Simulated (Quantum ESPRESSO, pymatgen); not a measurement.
# Lattice constants of LiNbO₃: measured and computed

LiNbO₃ (space group R3c, No. 161); a = 5.152 Å and c = 13.869 Å, as measured (doi:10.1107/S1600576720003143). The cell and the atoms were relaxed at zero pressure with seven functionals in Quantum ESPRESSO.

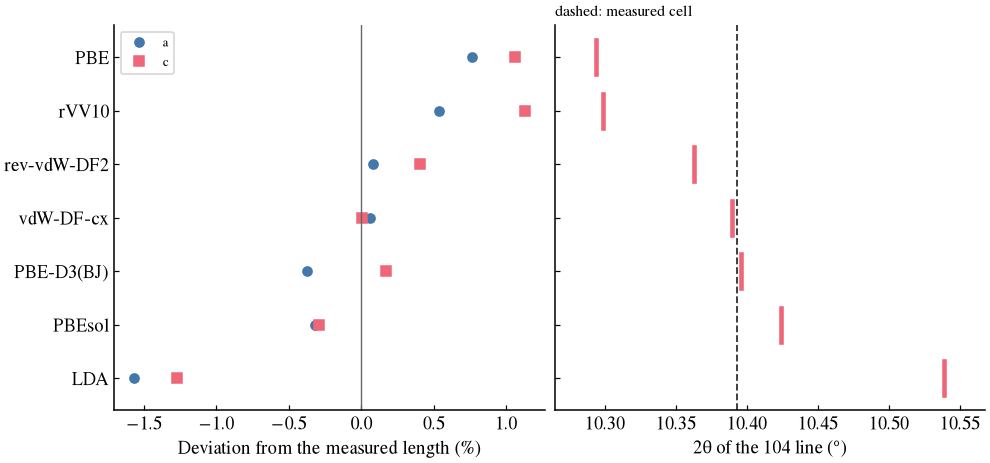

vdW-DF-cx comes closest to the measured volume (+0.1 %); LDA gives the smallest cell (−4.3 %) and PBE the largest (+2.6 %). LDA, PBEsol and PBE follow in their usual order: LDA binds most strongly, PBE least. The dispersion correction in PBE-D3(BJ) makes the cell's volume 3.1 % smaller than with PBE alone. In a powder pattern that matters: with X-rays of 0.4959 Å the (104) line stands at 10.39° for the measured cell and between 10.29° and 10.54° for the computed ones. The computed cells leave out thermal expansion and zero-point motion, which usually make a real cell slightly larger; it was measured at 293 K.

```
 functional  a (Å)   c (Å)  volume (%)
   measured  5.152  13.869            
        LDA  5.071  13.693        −4.3
     PBEsol  5.135  13.829        −0.9
 PBE-D3(BJ)  5.132  13.893        −0.6
  vdW-DF-cx  5.155  13.870        +0.1
rev-vdW-DF2  5.156  13.925        +0.6
      rVV10  5.179  14.026        +2.2
        PBE  5.191  14.017        +2.6
```

Wall times of the underlying runs (LiNbO3), on shared hosts:

| program | run | level | atoms | k-mesh | cutoff | hardware | wall time |
| --- | --- | --- | --- | --- | --- | --- | --- |
| pymatgen | X-ray powder pattern | – | – | – | – | 4 threads of Arm Neoverse V1 | 1.8 s |
| Quantum ESPRESSO's pw.x | cell relaxation | PBE | 10 | 6×6×6 | 544.2 eV | 4 MPI ranks of Arm Neoverse V1 | 4.4 min |
| Quantum ESPRESSO's pw.x | cell relaxation | PBEsol | 10 | 6×6×6 | 544.2 eV | 4 MPI ranks of Arm Neoverse V1 | 5.1 min |
| Quantum ESPRESSO's pw.x | cell relaxation | LDA | 10 | 6×6×6 | 544.2 eV | 4 MPI ranks of Arm Neoverse V1 | 5.8 min |
| Quantum ESPRESSO's pw.x | cell relaxation | PBE-D3(BJ) | 10 | 6×6×6 | 544.2 eV | 4 MPI ranks of Arm Neoverse V1 | 5.6 min |
| Quantum ESPRESSO's pw.x | cell relaxation | vdW-DF-cx | 10 | 6×6×6 | 544.2 eV | 4 MPI ranks of Arm Neoverse V1 | 6.6 min |
| Quantum ESPRESSO's pw.x | cell relaxation | rVV10 | 10 | 6×6×6 | 544.2 eV | 4 MPI ranks of Arm Neoverse V1 | 7.7 min |
| Quantum ESPRESSO's pw.x | cell relaxation | rev-vdW-DF2 | 10 | 6×6×6 | 544.2 eV | 4 MPI ranks of Arm Neoverse V1 | 6.2 min |

[This study's Quantum ESPRESSO runs used version 7.5.]
